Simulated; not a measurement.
**LaI: single-point calculation**

System: LaI (P6₃/mmc, 4 atoms in the cell).
Method: DFT PBE, scalar-relativistic, plane waves, PAW, no spin polarisation.

The structure derives from an entry of the Crystallography Open Database.

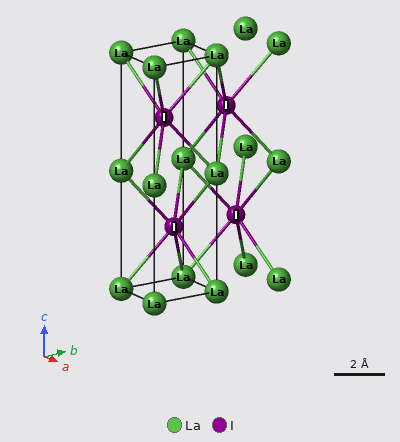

**Figure 1.** The structure as given in the input (ball-and-stick view of the cell of the calculation, repeated 1 × 2 × 1, seen slightly off an axis). An atom can appear more than once, as a periodic image. Near neighbours in the periodic cell (some may lie outside the picture): La has 6 I at 3.33 Å; I has 6 La at 3.33 Å.

### Input file
```yaml
crystal:
  lattice:
    - [3.94225555, 0.0, 0.0]
    - [-1.97112778, 3.41409346, 0.0]
    - [0.0, 0.0, 9.74426686]
  atoms:
    - { symbol: La, position: [0.0, 0.0, 0.0] }
    - { symbol: La, position: [0.0, 0.0, 0.5] }
    - { symbol: I, position: [0.3333333333, 0.6666666667, 0.25] }
    - { symbol: I, position: [0.6666666667, 0.3333333333, 0.75] }
basis:
  ecutwfc: 420
kpoints:
  mp_grid: { grid: [6, 6, 2] }
hamiltonian:
  xc: pbe
scf:
  occupations: { method: gaussian, width: 0.1 }
output:
  forces: true
  stress: true
  eigenvalues: true
```

Hardware: 8 threads of Intel Xeon @ 2.50GHz (Skylake/Cascade Lake), 32 GiB of memory available, shared host.

Run as:
```bash
dft run input.yaml --threads 8 --pin off --max-ram 14336MiB --backend cpu --events-out ev --progress --plain --runs-dir out
```

### The program's output
```
Engine: dft, x86_64-unknown-linux-gnu
Pseudopotentials: kind: paw
Pseudopotential: La, paw, valence charge 11, recommended cutoff 420 eV (normal), La.paw
Pseudopotential: I, paw, valence charge 17, recommended cutoff 420 eV (normal), I.paw
Functional definition: PBE
  parameter kappa = 0.804
  parameter beta = 0.06672455060314922
  exchange = pbe_x(kappa = kappa, mu = beta*pi^2/3)
  correlation = pbe_c(beta = beta)
Crystal: 4 atoms, lattice volume = 131.150 Å³
Basis set: ecut = 420 eV, 2589 PW (Γ), exchange–correlation on 54×54×144 points (8 copies of the dense FFT grid, shifted against one another)
Bands: 34, of which v1, the nominal top of the filled ones, is band 28 counted from 1 (27 counted from 0)
Symmetry: 24 space group operations
Space group: P63/mmc (ITA 194), of the structure as read, at distance tolerance 5.1e-5 Å
k-points: 14 of 72
Non-local potential: La, projectors of the file, l = 0: 3, l = 1: 2, l = 2: 2, l = 3: 3
Non-local potential: I, projectors of the file, l = 0: 2, l = 1: 2, l = 2: 2, l = 3: 2
PAW form: soft (Blöchl's): semilocal exchange-correlation on the pseudo side does not see the compensation charge
PAW one-centre angular grid: La, 590 points (default); XC on 64 Gauss nodes
PAW one-centre angular grid: I, 590 points (default); XC on 64 Gauss nodes
Initial density: superposition of atomic densities (neutral atoms: chi_scale 0, normalization atom), corrected by the library's trained network
Initial wavefunctions: pseudopotential atomic-orbital guess
Functional: x = pbe(κ = 0.804, μ = 0.2195149727645171), c = pbe(β = 0.06672455060314922)
SCF iter   1: F=—  HF=-27530.344404 eV  |F-HF|=—  |Δ(HF+E_count)|=         —  Δρ=2.42e-3  dr2=1.04e-2  ethr=1.77e-3  ⟨swp⟩=8.6  Hψ=2233  notcnv=0
preconditioner: auto → Kerker (q_TF=auto, 2.368 Å⁻¹)  [metal: Δε(μ)=0.067 eV  Ē_g=11.161 eV  σ=0.100 eV  W_gap=0.34  n_scr=36 (ndim 8)  ℏωp=18.3 eV  f_vac=0.000  D(μ)=3.44/eV (n_scr^D=24)]
SCF iter   2: F=—  HF=-27530.341493 eV  |F-HF|=—  |Δ(HF+E_count)|=   2.91e-3  Δρ=1.37e-3  dr2=3.07e-3  ethr=1.86e-5  ⟨swp⟩=3.5  Hψ=1170  notcnv=0  defer=1
SCF iter   3: F=—  HF=-27530.341808 eV  |F-HF|=—  |Δ(HF+E_count)|=   3.15e-4  Δρ=4.03e-4  dr2=2.97e-4  ethr=5.48e-6  ⟨swp⟩=2.2  Hψ=628  notcnv=0  defer=1
SCF iter   4: F=—  HF=-27530.341812 eV  |F-HF|=—  |Δ(HF+E_count)|=   4.33e-6  Δρ=1.34e-4  dr2=4.19e-5  ethr=5.30e-7  ⟨swp⟩=3.0  Hψ=932  notcnv=0  defer=1
SCF iter   5: F=—  HF=-27530.341799 eV  |F-HF|=—  |Δ(HF+E_count)|=   1.29e-5  Δρ=4.69e-5  dr2=5.81e-6  ethr=7.48e-8  ⟨swp⟩=2.1  Hψ=551  notcnv=0  defer=1
SCF iter   6: F=—  HF=-27530.341799 eV  |F-HF|=—  |Δ(HF+E_count)|=   4.58e-7  Δρ=8.71e-6  dr2=1.37e-7  ethr=1.04e-8  ⟨swp⟩=2.9  Hψ=858  notcnv=0  defer=1
SCF iter   7: F=-27530.341799 eV  HF=-27530.341799 eV  |F-HF|=4.38e-9  |Δ(HF+E_count)|=   4.43e-8  Δρ=2.60e-6  dr2=8.04e-9  ethr=1.79e-10  ⟨swp⟩=17.8  Hψ=2697  notcnv=0
the search or the solves at the SCF's close seem to have found levels that the self-consistency loop had missed (the run counts 1). By its estimate they hold under 1e-12 electrons; where the run keeps them, the occupations were computed again with them
SCF 1 converged in 7 iterations: F = -27530.341799 eV  dr2 = 8.04e-9
  greatest PAW one-centre occupation: 0.999 electrons in one spin orbital (limit 2), on the I atom at site 3 (counted from 0), in its partial waves of l = 2
SCF converged after 7 iterations
Free energy (F): -27530.341799 eV
Harris-Foulkes:  -27530.341799 eV  (|F-HF|=4.38e-9)
Internal energy: -27530.324639 eV  (E = F + TS)
E sigma→0 (E₀):  -27530.333219 eV
Entropy (-TS):   -0.017160 eV (-4.290 meV/atom)
Fermi energy:    12.127868 eV
--- Per-component energies (eV) ---
  E_band       = -719.841127
  E_kinetic    = 765.375402
  E_local      = -4263.551981  (includes V_loc(G=0)·N_el)
  E_nonlocal   = 10.168229
  E_hartree    = 2142.447649
  E_xc         = -536.045629
  E_vxc        = -554.385212  (∫ρ·V_xc dr)
  E_paw        = -20466.754060  (= ΣΔE_a)
  E_vpaw       = -962.341891  (= ΣTr[D̂ρ^β])
  E_aug_tail   = -0.000039  (compensation charges beyond the density's cutoff)
  E_ewald      = -5181.964209
  E_smearing   = -0.017160  (= −TS)
  E_closure    = 0.000000  (closes the sum)
  Σ components = -27530.341799   (vs F -27530.341799, Δ=0.00e0)
--- Forces (eV/Å), atoms counted from 1 ---
  atom   1  La     0.00000000     0.00000000    -0.00000000
  atom   2  La    -0.00000000     0.00000000     0.00000000
  atom   3  I      0.00000000    -0.00000000     0.00000000
  atom   4  I     -0.00000000     0.00000000    -0.00000000
  max |Σ_I F_I| component: 6.94e-18 eV/Å
--- Stress (GPa, compression-positive) ---
        0.962660      -0.000000       0.000000
       -0.000000       0.962660       0.000000
        0.000000       0.000000      -0.177576
  P = ⅓ Tr σ = 0.5826 GPa (5.826 kbar)
--- Band table (eV; the first three rows and the last of 14) ---
  k-point 0: bands = ["-34.8895", "-34.8895", "-34.8849", "-34.8849", "-34.8849", "-34.8849", "-34.8503", "-34.8503", "-34.8503", "-34.8503", "-21.2428", "-21.2379", "-5.7321", "-5.1898", "-4.5669", "-4.5669", "-4.5569", "-4.5569", "-3.0524", "-2.1203", "5.8788", "7.4393", "8.6310", "8.6310", "9.0412", "9.0412", "10.1720", "12.0094", "12.8208", "12.8995", "12.8995", "13.1314", "13.1673", "13.3215"]
  k-point 1: bands = ["-34.8895", "-34.8895", "-34.8849", "-34.8849", "-34.8849", "-34.8849", "-34.8503", "-34.8503", "-34.8503", "-34.8503", "-21.2403", "-21.2403", "-5.4980", "-5.4980", "-4.5619", "-4.5619", "-4.5619", "-4.5619", "-2.5588", "-2.5588", "6.5547", "6.5547", "8.8208", "8.8208", "8.8208", "8.8208", "11.0387", "11.0387", "13.0695", "13.0695", "13.1519", "13.1519", "13.1519", "13.1519"]
  k-point 2: bands = ["-34.8893", "-34.8893", "-34.8851", "-34.8851", "-34.8850", "-34.8849", "-34.8503", "-34.8503", "-34.8498", "-34.8498", "-21.2241", "-21.2195", "-5.6113", "-5.1480", "-4.8420", "-4.7567", "-4.6115", "-4.5992", "-2.7905", "-2.1685", "6.2499", "7.1952", "7.7989", "7.9154", "8.4453", "8.8091", "10.7036", "12.1367", "12.5115", "12.5301", "13.0211", "13.1294", "13.2558", "13.3175"]
  k-point 13: bands = ["-34.8885", "-34.8885", "-34.8854", "-34.8854", "-34.8853", "-34.8853", "-34.8492", "-34.8492", "-34.8491", "-34.8491", "-21.1561", "-21.1561", "-5.1828", "-5.1828", "-5.0934", "-5.0934", "-5.0560", "-5.0560", "-2.1666", "-2.1666", "6.3073", "6.3073", "6.6581", "6.6581", "7.1965", "7.1965", "12.1887", "12.1887", "12.9098", "12.9098", "12.9281", "12.9281", "13.1993", "13.1993"]
```

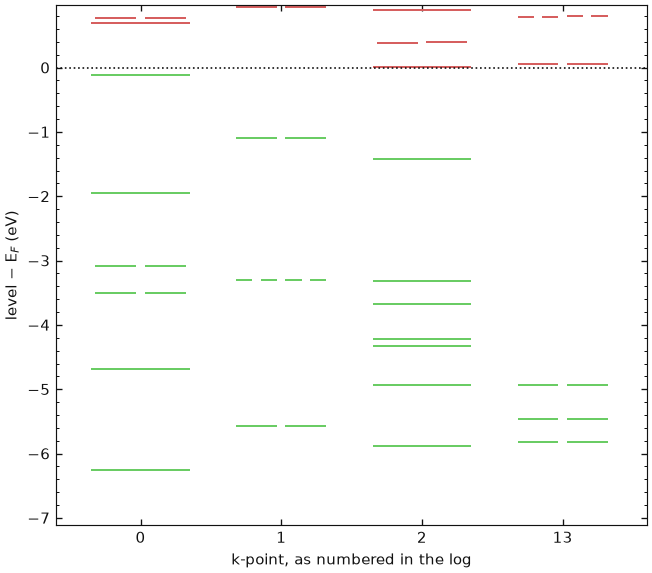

**Figure 2.** Kohn–Sham levels near the Fermi level (dotted) at the few k-points that the log prints; levels within 0.02 eV of each other stand side by side. The system is metallic on the full mesh.

### Results in brief

| quantity | value |
| --- | --- |
| outcome | converged |
| space group (tolerance 0.01 Å) | P6₃/mmc (194) |
| electrons treated | 56 |
| free energy | −27530.3418 eV |
| Fermi energy | 12.128 eV |
| gap on the k-point mesh | none (metallic) |
| pressure | 0.58 GPa |
| largest force (length of the vector) | under 0.001 eV/Å |
| wall time | 1.2 s (CPU time 6.8 s) |
| peak memory | 0.65 GiB |
